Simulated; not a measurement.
Run report: Ag, single-point calculation

System: Ag (slab, 5 atoms in the cell).
Method: DFT PBE, scalar-relativistic, plane waves, PAW, no spin polarisation.

The structure derives from a Materials Project entry. It belongs to a series of runs on one base structure; here: clean surface. Figures and captions count atoms from 1; the log counts them from 0 in places.

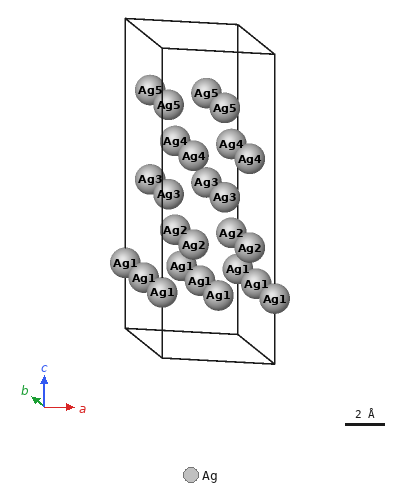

Figure 1. The input geometry (spheres-only view of the 2 × 2 repeat of the cell, with the vacuum cut short, seen slightly off an axis; atoms are numbered from 1 in the order of the input). An atom can appear more than once, as a periodic image.

## Input file
```yaml
crystal:
  lattice:
    - [2.94609433, 0.0, 0.0]
    - [-1.47304716, 2.55139253, 0.0]
    - [0.0, 0.0, 26.6049293146]
  atoms:
    - { symbol: Ag, position: [0.0, 0.0, 0.3194896667] }
    - { symbol: Ag, position: [0.666666666, 0.3333333329, 0.409709021] }
    - { symbol: Ag, position: [0.3333333329, 0.6666666669, 0.4986790778] }
    - { symbol: Ag, position: [0.666666666, 0.3333333329, 0.5878043701] }
    - { symbol: Ag, position: [0.3333333329, 0.6666666669, 0.6779547611] }
basis:
  ecutwfc: 420.0
  fft_grid_basis: typed
kpoints:
  mp_grid: { grid: [21, 21, 1] }
hamiltonian:
  xc: pbe
  pseudopotentials: { kind: paw }
scf:
  occupations: { method: gaussian, width: 0.1 }
output:
  forces: true
  eigenvalues: true
  band_densities:
    - { e_range: [-2.0, -1.0] }
    - { e_range: [-1.0, -0.5] }
    - { e_range: [-0.5, -0.25] }
    - { e_range: [-0.25, 0.0] }
    - { e_range: [0.0, 0.25] }
    - { e_range: [0.25, 0.5] }
    - { e_range: [0.5, 1.0] }
    - { e_range: [1.0, 1.5] }
  band_residual_tolerance: 1.0e-05
  write_potential: true
  elf: true
  write_density: true
  volumetric_format: npy
efield:
  axis: 3
  dipole_correction: true
  ramp_width: 0.04
checkpoint:
  read: start.run
  write: ck
  compress: false
  write_wavefunctions: false
  write_every: 100000
```

Run on 1 thread of Arm Neoverse V1, 112 GiB of memory available, shared host.

Command:
```bash
dft run input.yaml --threads 1 --pin off --max-ram 2211MiB --backend cpu --events-out ev --progress --plain --runs-dir out
```

## The program's output
```
Engine: dft, aarch64-unknown-linux-gnu
Pseudopotentials: kind: paw
Pseudopotential: Ag, paw, valence charge 19, recommended cutoff 420 eV (normal), Ag.paw
Functional definition: PBE
  parameter kappa = 0.804
  parameter beta = 0.06672455060314922
  exchange = pbe_x(kappa = kappa, mu = beta*pi^2/3)
  correlation = pbe_c(beta = beta)
Crystal: 5 atoms, lattice volume = 199.980 Å³
Basis set: ecut = 420 eV, 3833 PW (Γ), exchange–correlation on 40×40×360 points (8 copies of the dense FFT grid, shifted against one another)
Bands: 57, of which v1, the nominal top of the filled ones, is band 48 counted from 1 (47 counted from 0)
Symmetry: 6 space group operations
Space group: P3m1 (ITA 156), of the structure as read, at distance tolerance 5.8e-5 Å
k-points: 48 of 441 (time reversal used)
Non-local potential: Ag, projectors of the file, l = 0: 3, l = 1: 2, l = 2: 2, l = 3: 1
PAW form: soft (Blöchl's): semilocal exchange-correlation on the pseudo side does not see the compensation charge
PAW one-centre angular grid: Ag, 590 points (default); XC on 64 Gauss nodes
Initial density: read from a saved state, or passed on in memory by an earlier SCF of this step, an earlier step, the calling program or the single point that the run made first
Stability of the state it starts from, as read at its close in the unpolarized treatment: not read negative (Ritz values of 1 − χ₀K, real part plus size of imaginary part, from 1.1 to 1.1, by its mixing steps under the symmetry group of the SCF that read it)
Initial wavefunctions: pseudopotential atomic-orbital guess
Functional: x = pbe(κ = 0.804, μ = 0.2195149727645171), c = pbe(β = 0.06672455060314922)
iter 1 solved again at ethr=6.30e-5 eV; its pass at ethr=3.10e-3 eV (dr2=5.99e-2 eV) is discarded
SCF iter   1: F=—  HF=-37952.060907 eV  |F-HF|=—  |Δ(HF+E_count)|=         —  Δρ=1.30e-3  dr2=6.12e-2  ethr=6.30e-5  p=0.000 e·Å  D=9.73e-5 V/Å  ΔV_dip=-0.00 eV  dr2_dipole=2.31e-5  V_vac-E_F(+/−)=4.43/4.44 eV  ⟨swp⟩=2.3  Hψ=15464  notcnv=0
efield: sawtooth ramp at fractional position 0.9800 (handed on by an earlier solve), width 0.0400; the density the first Hamiltonian is built on has a dipole p = 0.000 e·Å; the dipole correction subtracts the counter field D = 9.73e-5 V/Å, which shifts the + side's vacuum level by -0.00 eV against the − side's; the planar-averaged density in the ramp window peaks in size at 1.3e-6 e/Å³
preconditioner: auto → LDOS  [metal: Δε(μ)=0.054 eV  Ē_g=9.095 eV  σ=0.100 eV  W_gap=0.30  n_scr=20 (ndim 8)  ℏωp=19.5 eV  f_vac=0.521  D(μ)=1.79/eV (n_scr^D=10)  β→1.0]
SCF iter   2: F=—  HF=-37952.055882 eV  |F-HF|=—  |Δ(HF+E_count)|=   5.02e-3  Δρ=6.07e-4  dr2=1.30e-3  ethr=6.30e-5  p=0.000 e·Å  D=9.69e-5 V/Å  ΔV_dip=-0.00 eV  dr2_dipole=5.36e-7  V_vac-E_F(+/−)=4.47/4.47 eV  ⟨swp⟩=1.8  Hψ=2885  notcnv=0
SCF iter   3: F=—  HF=-37952.055971 eV  |F-HF|=—  |Δ(HF+E_count)|=   8.86e-5  Δρ=4.99e-4  dr2=8.65e-4  ethr=1.37e-6  p=0.000 e·Å  D=6.01e-5 V/Å  ΔV_dip=-0.00 eV  dr2_dipole=1.13e-8  V_vac-E_F(+/−)=4.48/4.48 eV  ⟨swp⟩=2.2  Hψ=4689  notcnv=0
SCF iter   4: F=—  HF=-37952.055792 eV  |F-HF|=—  |Δ(HF+E_count)|=   1.79e-4  Δρ=1.60e-4  dr2=6.41e-5  ethr=9.11e-7  p=0.000 e·Å  D=8.61e-5 V/Å  ΔV_dip=-0.00 eV  dr2_dipole=1.48e-8  V_vac-E_F(+/−)=4.47/4.48 eV  ⟨swp⟩=2.0  Hψ=4300  notcnv=0
SCF iter   5: F=—  HF=-37952.055819 eV  |F-HF|=—  |Δ(HF+E_count)|=   2.72e-5  Δρ=2.02e-5  dr2=9.01e-7  ethr=6.75e-8  p=0.000 e·Å  D=7.98e-5 V/Å  ΔV_dip=-0.00 eV  dr2_dipole=1.55e-9  V_vac-E_F(+/−)=4.47/4.48 eV  ⟨swp⟩=2.3  Hψ=4645  notcnv=0
SCF iter   6: F=—  HF=-37952.055820 eV  |F-HF|=—  |Δ(HF+E_count)|=   2.95e-7  Δρ=9.91e-6  dr2=5.21e-7  ethr=1.05e-10  p=0.000 e·Å  D=8.13e-5 V/Å  ΔV_dip=-0.00 eV  dr2_dipole=2.02e-10  V_vac-E_F(+/−)=4.47/4.47 eV  ⟨swp⟩=21.0  Hψ=24344  notcnv=0
SCF iter   7: F=-37952.055820 eV  HF=-37952.055820 eV  |F-HF|=1.95e-8  |Δ(HF+E_count)|=   2.09e-8  Δρ=2.73e-6  dr2=4.04e-8  ethr=1.05e-10  p=0.000 e·Å  D=8.14e-5 V/Å  ΔV_dip=-0.00 eV  dr2_dipole=1.99e-11  V_vac-E_F(+/−)=4.47/4.47 eV  ⟨swp⟩=13.9  Hψ=21501  notcnv=0
SCF 1 converged in 7 iterations: F = -37952.055820 eV  dr2 = 4.04e-8
  greatest PAW one-centre occupation: 1.000 electrons in one spin orbital (limit 2), on the Ag atom at site 2 (counted from 0), in its partial waves of l = 0
```

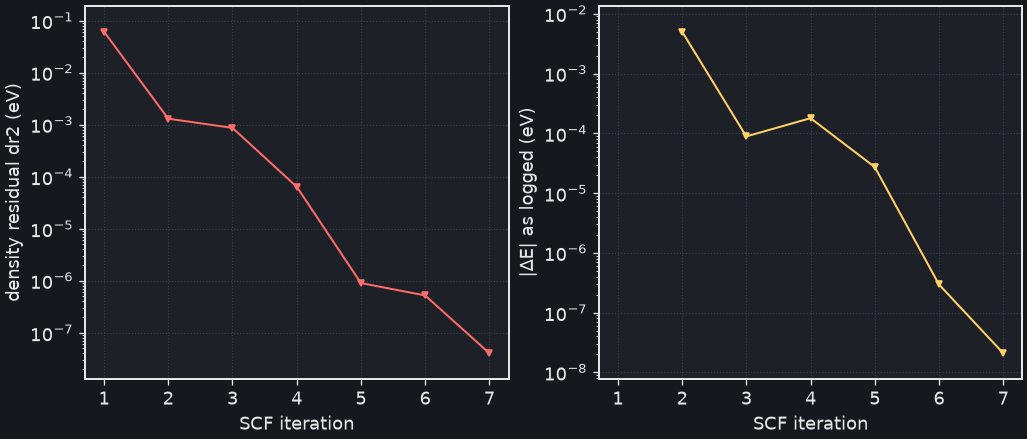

Figure 2. Convergence of the self-consistent field: density residual dr2 and size of the energy change against the SCF iteration. The residual falls at every step.

```
NSCF: frozen V_eff on 6 k-points
efield: sawtooth ramp at fractional position 0.9800 (kept from the solve that this one continues, or follows in the run), width 0.0400; the density the first Hamiltonian is built on has a dipole p = 0.000 e·Å; the dipole correction subtracts the counter field D = 8.14e-5 V/Å, which shifts the + side's vacuum level by -0.00 eV against the − side's; the planar-averaged density in the ramp window peaks in size at 1.3e-6 e/Å³
WARN: The output density's exchange-correlation potential varies sharply where the density is thin. Do not read a vacuum level from v_tot or v_xc, or from such a field of the output density. On a cell that repeats whose density bears no net charge and no dipole along the vacuum's axis use v_es (v_loc + v_h of the components); under efield.dipole_correction with no amplitude use v_es + v_field, which holds any external_charges[].barrier, or the levels of the report's work_function block, which leave it out; under a non-zero efield.amplitude the vacuum is tilted and has no level; on a cell that repeats and bears such a dipole with no correction it is tilted too, and efield.dipole_correction with no amplitude gives each side of its ramp a level where efield: is served; in a cell that repeats whose density bears a net charge (total_charge, or a fill off its count) it is curved and has none; of a slab under crystal.periodic whose density bears no net charge use v_es, which has a level on each side, short of where the two are joined; of another it falls or rises all the way out and has none; of a slab beside external_charges read slab_vacuum_level instead, which it has where they leave it neutral. The grid or the basis barely resolves most such structure, and the values can differ between equally converged runs; as a rule a tighter scf.convergence.dr2_threshold does not remove it. Where the density itself ripples (under the LDA too) a higher basis.ecutwfc lessens it. The files hold the spikes' plane waves up to the density's cutoff. Files: v_tot_of_output_density and the like, and their columns of v_z.tsv (output.write_potential); v_xc_of_output_density and the like, and their columns of v_comp_z.tsv (output.write_potential_components). Measured: with its Gaussian average of σ = 0.25 Å subtracted twice, the exchange-correlation potential is over 0.1 eV at 52 of the grid points where the equally averaged density (valence and model cores) is under 1e-3 e/Å³, and 0.366 eV at the most among them, at an averaged density of 8.8e-9 e/Å³. The input density's (outcome.potential() and, of a run that writes arrays, v_tot and v_xc) is over 0.1 eV, so measured, at 2 points of its own thin density, 0.132 eV at the most. See output.write_potential in the manual, Limitations
SCF converged after 7 iterations
Free energy (F): -37952.055820 eV
Harris-Foulkes:  -37952.055820 eV  (|F-HF|=1.95e-8)
Internal energy: -37952.045932 eV  (E = F + TS)
E sigma→0 (E₀):  -37952.050876 eV
Entropy (-TS):   -0.009888 eV (-1.978 meV/atom)
Fermi energy:    4.845653 eV
Dipole field:    D = 0.000075 V/Å  (p = 0.000083 e·Å, saw-weighted, corrected)
Work function:   Φ+ = 4.4721 eV   Φ− = 4.4741 eV
Levels:          The Fermi level and band energies are counted from a zero that moves with the ramp; work functions are not
--- Per-component energies (eV) ---
  E_band       = -2337.757976
  E_kinetic    = 2634.539546
  E_local      = -162095.380533  (includes V_loc(G=0)·N_el)
  E_nonlocal   = 401.404768
  E_hartree    = 79976.509524
  E_xc         = -921.913683
  E_vxc        = -1171.025442  (∫ρ·V_xc dr)
  E_paw        = -19511.575011  (= ΣΔE_a)
  E_vpaw       = -2060.285664  (= ΣTr[D̂ρ^β])
  E_aug_tail   = 0.001618  (compensation charges beyond the density's cutoff)
  E_efield     = 0.000000  (sawtooth field / dipole correction)
  E_vefield    = 0.000243  (∫n·V_field dr)
  E_ewald      = 61564.367840
  E_smearing   = -0.009888  (= −TS)
  E_closure    = -0.000000  (closes the sum)
  Σ components = -37952.055820   (vs F -37952.055820, Δ=0.00e0)
--- Forces (eV/Å), atoms counted from 1 ---
  atom   1  Ag     0.00000000     0.00000000     0.06556027
  atom   2  Ag     0.00000000     0.00000000    -0.11008872
  atom   3  Ag    -0.00000000    -0.00000000    -0.00038156
  atom   4  Ag     0.00000000    -0.00000000     0.09335075
  atom   5  Ag    -0.00000000     0.00000000    -0.04844047
  max |Σ_I F_I| component: 2.79e-7 eV/Å
--- Band table (eV; the first three rows and the last of 48) ---
  k-point 0: bands = ["-87.0313", "-87.0059", "-86.9989", "-86.7444", "-86.7429", "-50.5535", "-50.4889", "-50.4581", "-50.4581", "-50.4488", "-50.4331", "-50.4331", "-50.4262", "-50.4262", "-50.2097", "-50.2083", "-50.1822", "-50.1822", "-50.1807", "-50.1807", "-2.3626", "-1.6524", "-1.2404", "-0.9573", "-0.9505", "0.2229", "0.2229", "0.2301", "0.2409", "0.2409", "0.2926", "0.3849", "0.3849", "0.5689", "0.5689", "0.6124", "0.6124", "0.8024", "1.0184", "1.0184", "1.3094", "1.3094", "1.5098", "1.5098", "1.7551", "1.7551", "1.8286", "1.8286", "2.2238", "4.2579", "5.1660", "8.8031", "9.1895", "9.6343", "10.7547", "11.0055", "12.9266"]
  k-point 1: bands = ["-87.0311", "-87.0057", "-86.9987", "-86.7442", "-86.7427", "-50.5528", "-50.4891", "-50.4597", "-50.4587", "-50.4495", "-50.4349", "-50.4336", "-50.4283", "-50.4267", "-50.2095", "-50.2081", "-50.1844", "-50.1829", "-50.1828", "-50.1813", "-2.3032", "-1.5955", "-1.2007", "-0.9151", "-0.9015", "0.1804", "0.2015", "0.2372", "0.2503", "0.2657", "0.3022", "0.3729", "0.4119", "0.5480", "0.5915", "0.5984", "0.6398", "0.7665", "1.0066", "1.0093", "1.3022", "1.3247", "1.4259", "1.5095", "1.7103", "1.7502", "1.7559", "1.8320", "2.4100", "4.3495", "5.2938", "8.8462", "9.2419", "9.6790", "10.8035", "11.0544", "12.9788"]
  k-point 2: bands = ["-87.0305", "-87.0052", "-86.9981", "-86.7437", "-86.7421", "-50.5508", "-50.4904", "-50.4639", "-50.4605", "-50.4521", "-50.4398", "-50.4352", "-50.4340", "-50.4282", "-50.2089", "-50.2076", "-50.1907", "-50.1892", "-50.1844", "-50.1829", "-2.1291", "-1.4321", "-1.0902", "-0.7972", "-0.7621", "0.1110", "0.1224", "0.1783", "0.2992", "0.3282", "0.3375", "0.3637", "0.4874", "0.4908", "0.5773", "0.6518", "0.6911", "0.7199", "0.9422", "0.9938", "1.2184", "1.2846", "1.3428", "1.5073", "1.5660", "1.7575", "1.7886", "1.8419", "2.7433", "4.6022", "5.6490", "8.9750", "9.3994", "9.8148", "10.9511", "11.2010", "13.1348"]
  k-point 47: bands = ["-87.0207", "-86.9968", "-86.9897", "-86.7349", "-86.7333", "-50.5384", "-50.5323", "-50.5303", "-50.5023", "-50.5012", "-50.4924", "-50.4741", "-50.4716", "-50.4596", "-50.2515", "-50.2505", "-50.2500", "-50.2489", "-50.1998", "-50.1985", "-0.7035", "-0.5406", "-0.4589", "-0.3378", "-0.2548", "-0.1908", "-0.0580", "0.0135", "0.0383", "0.3173", "0.3936", "0.4358", "0.7159", "0.7372", "0.7379", "0.7539", "0.9244", "1.0577", "1.2374", "1.4887", "1.6554", "1.7396", "1.7431", "1.7734", "1.8081", "7.9577", "7.9827", "8.0497", "8.5142", "8.7677", "8.9297", "9.1894", "10.1754", "10.2137", "10.8788", "11.2584", "11.5201"]
--- Band densities, each state counted as filled ---
  window                                       electrons  max residual (eV)  cut levels
  e_range: [-2, -1]                             1.333333             3.1e-9           0
  e_range: [-1, -0.5]                           0.467120             3.0e-9           0
  e_range: [-0.5, -0.25]                        0.380952             3.2e-9           0
  e_range: [-0.25, 0]                           0.489796             3.7e-9           0
  e_range: [0, 0.25]                            0.272109             4.6e-6           0
  e_range: [0.25, 0.5]                          0.276644             2.9e-6           0
  e_range: [0.5, 1]                             0.925170             2.7e-6           0
  e_range: [1, 1.5]                             0.707483             3.2e-6           0
```

## File band_densities.tsv
```
# window	n_electrons	max_residual_ev	n_cut_levels
# fermi_ev = 4.845653
# range_zeros_ev = 4.845653
# range_zeros_ev: from where a range's energies are measured, in spin up and in spin down where the run solves two channels
e_range_-2_-1	1.333333	3.089e-9	0
e_range_-1_-0.5	0.467120	3.022e-9	0
e_range_-0.5_-0.25	0.380952	3.187e-9	0
e_range_-0.25_0	0.489796	3.655e-9	0
e_range_0_0.25	0.272109	4.605e-6	0
e_range_0.25_0.5	0.276644	2.886e-6	0
e_range_0.5_1	0.925170	2.732e-6	0
e_range_1_1.5	0.707483	3.207e-6	0
```

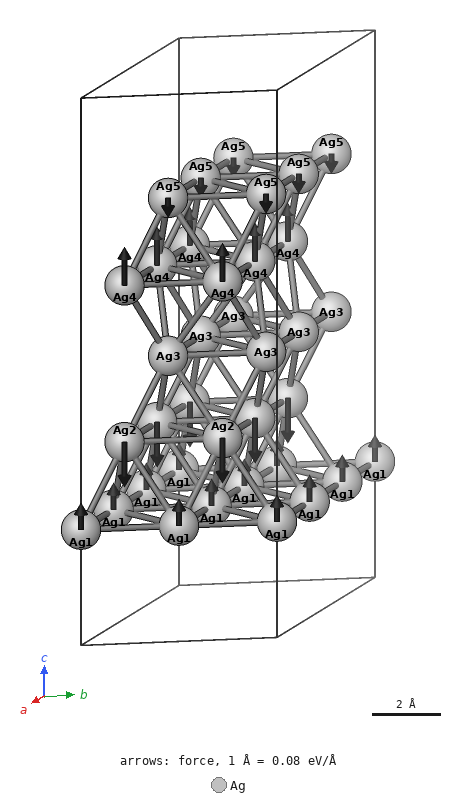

Figure 3. Forces on the atoms as black arrows (ball-and-stick view of the 3 × 2 repeat of the cell, with the vacuum cut short, seen slightly off an axis; atoms are numbered from 1 in the order of the input). The largest act on Ag2 (0.11 eV/Å); Ag4 (0.09 eV/Å); Ag1 (0.07 eV/Å); Ag5 (0.05 eV/Å). The geometry is not a stationary point of this energy.

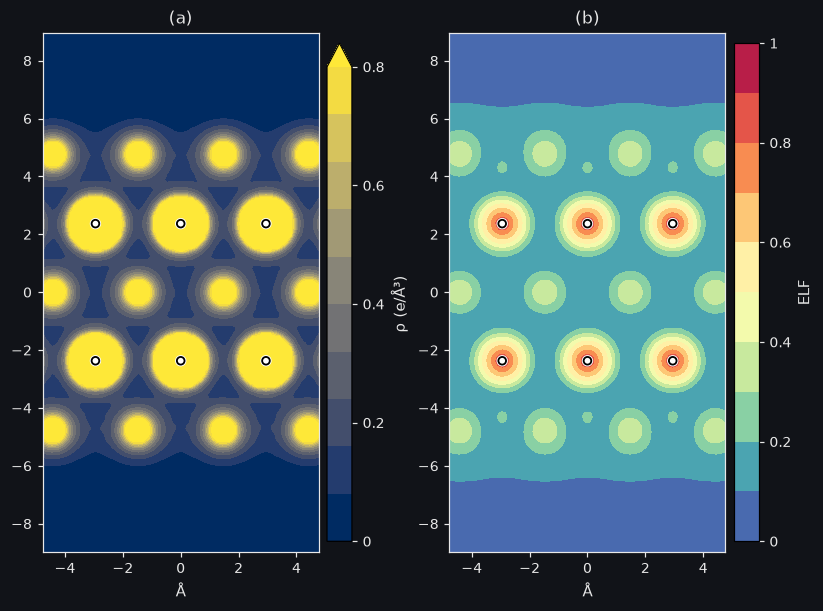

Figure 4. (a) valence charge density (pseudo); (b) electron localisation function on the (100) plane of the calculation cell, a cut from vacuum to vacuum. Circles mark the nuclei in the plane (Ag). The density dies away to nearly zero in the vacuum. The strong features right at Ag lie inside the PAW spheres (semicore, d or f shells) and say nothing about bonding. Core electrons are frozen (PAW), so the fields are smoothed inside the atomic spheres.

## Results in brief

| quantity | value |
| --- | --- |
| outcome | converged |
| electrons treated | 95 |
| free energy | −37952.0558 eV |
| work function, top face | 4.47 eV |
| work function, bottom face | 4.47 eV |
| Fermi energy | 4.846 eV |
| gap on the k-point mesh | none (metallic) |
| work function (upper face) | 4.47 eV |
| largest force (length of the vector) | 0.110 eV/Å |
| wall time | 1.7 min |
| peak memory | 0.59 GiB |

## Notes

Notes on the run: the exchange-correlation potential is rough where the density is thin.
